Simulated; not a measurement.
# Cl₂: geometry relaxation

The run: geometry relaxation of Cl₂. Method and program: RKS PBE0-D4/def2-TZVP.

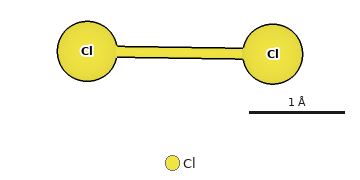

The starting structure (ball-and-stick view, seen at a tilt). Bond lengths as drawn: Cl–Cl 1.98 Å.

**Input**
```yaml
crystal:
  periodic: [false, false, false]
  atoms:
    - {symbol: Cl, position_ang: [-0.342852, -0.077716, 1.850088]}
    - {symbol: Cl, position_ang: [0.345412, -0.070897, 3.710881]}
basis:
  gaussian: {orbitals: def2-TZVP}
hamiltonian: {xc: pbe0, dispersion: d4}
relax: {f_tol: 0.005, max_steps: 200}
```

Hardware: 4 threads of Intel Xeon @ 2.50GHz, 31 GiB of memory available, shared host.

Run as:
```bash
dft run in.yaml --threads 4 --pin off --events-out ev --progress --plain --max-ram 9574MiB
```

**Log**
```
Functional definition: PBE0
  name "PBE0"
  cite "Adamo & Barone, J. Chem. Phys. 110, 6158 (1999) doi:10.1063/1.478522"
  cite "Perdew, Burke & Ernzerhof, Phys. Rev. Lett. 77, 3865 (1996) doi:10.1103/PhysRevLett.77.3865"
  parent pbe
  parameter a = 0.25
  parameter kappa = 0.804
  parameter beta = 0.06672455060314922
  exchange = (1 - a)*pbe_x(kappa = kappa, mu = beta*pi^2/3) + a*exact_x
  correlation = pbe_c(beta = beta)
536 factors; their error is unknown
mean field evaluation 1: about -25036.7204 eV, gradient 7.8e0 eV
mean field evaluation 2: about -25036.7937 eV, gradient 4.5e0 eV
mean field evaluation 4: about -25036.8318 eV, gradient 2.4e-1 eV
mean field evaluation 8: about -25036.9078 eV, gradient 1.9e-3 eV
mean field -25036.90778828 eV, -920.0893905936 hartree, gradient 3.7e-6 eV, S^2 0.000000; 0 other end points of the search recorded, 0 dependent functions left out
the calculation of the forces begins
reference -25036.90780744 eV, -920.0893912976 hartree; 17, 17 occupied and 57, 57 virtual orbitals, 536 factors
relax step   1: F+E_penalty+E_count = -25036.93278076 eV  Δ(F+E_penalty+E_count) = +0.000e0 eV  max|allowed force component| = 3.229e-2 eV/Å  Δτ_max = 0.0000 Å  (24 SCF iters, accepted)
these checks for a lower state are left out or cut short: starts, cluster_reference, orbital_swaps, neighbouring_geometries, increment
536 factors; their error is unknown
mean field evaluation 16: about -25036.9078 eV, gradient 1.2e-5 eV
mean field -25036.90781479 eV, -920.0893915680 hartree, gradient 2.8e-5 eV, S^2 0.000000; 0 other end points of the search recorded, 0 dependent functions left out
the calculation of the forces begins
reference -25036.90783395 eV, -920.0893922720 hartree; 17, 17 occupied and 57, 57 virtual orbitals, 536 factors
relax step   2: F+E_penalty+E_count = -25036.93280843 eV  Δ(F+E_penalty+E_count) = -2.767e-5 eV  max|allowed force component| = 4.812e-4 eV/Å  Δτ_max = 0.0008 Å  (19 SCF iters, accepted)
536 factors; their error is unknown
mean field evaluation 32: about -25036.9078 eV, gradient 2.8e-5 eV
mean field -25036.90781479 eV, -920.0893915680 hartree, gradient 2.8e-5 eV, S^2 0.000000; 1 other end points of the search recorded, 0 dependent functions left out
the calculation of the forces begins
reference -25036.90783395 eV, -920.0893922720 hartree; 17, 17 occupied and 57, 57 virtual orbitals, 536 factors
Total energy: -25036.93282758 eV, -920.0903107711 hartree
Atom 0 at    -0.342578    -0.077713     1.850830 Å, force     0.000178     0.000002     0.000481 eV/Å
Atom 1 at     0.345138    -0.070900     3.710139 Å, force    -0.000178    -0.000002    -0.000481 eV/Å
Dipole moment:    -0.000000     0.000000    -0.000000 e Å
```

**Trajectory as extended XYZ (Å, eV, eV/Å), 2 frames, from step=1 to step=2**
```
2
Properties=species:S:1:pos:R:3:forces:R:3 step=1 energy=-25036.93278
Cl   -0.3429   -0.0777    1.8501    0.0119   0.0001   0.0323
Cl    0.3454   -0.0709    3.7109   -0.0119  -0.0001  -0.0323
2
Properties=species:S:1:pos:R:3:forces:R:3 step=2 energy=-25036.93281
Cl   -0.3426   -0.0777    1.8508    0.0002   0.0000   0.0005
Cl    0.3451   -0.0709    3.7101   -0.0002   0.0000  -0.0005
```

**Summary**

- outcome: converged
- total energy: −25036.9328 eV
- mean-field energy: −25036.9078 eV
- dispersion energy: −0.0250 eV
- SCF solution under orbital rotations: stable
- largest force (length of the vector) at the end: 0.001 eV/Å
- dipole moment: 0.00 D
- wall time: 1.2 s (CPU time 3.7 s)
- peak memory: 0.44 GiB
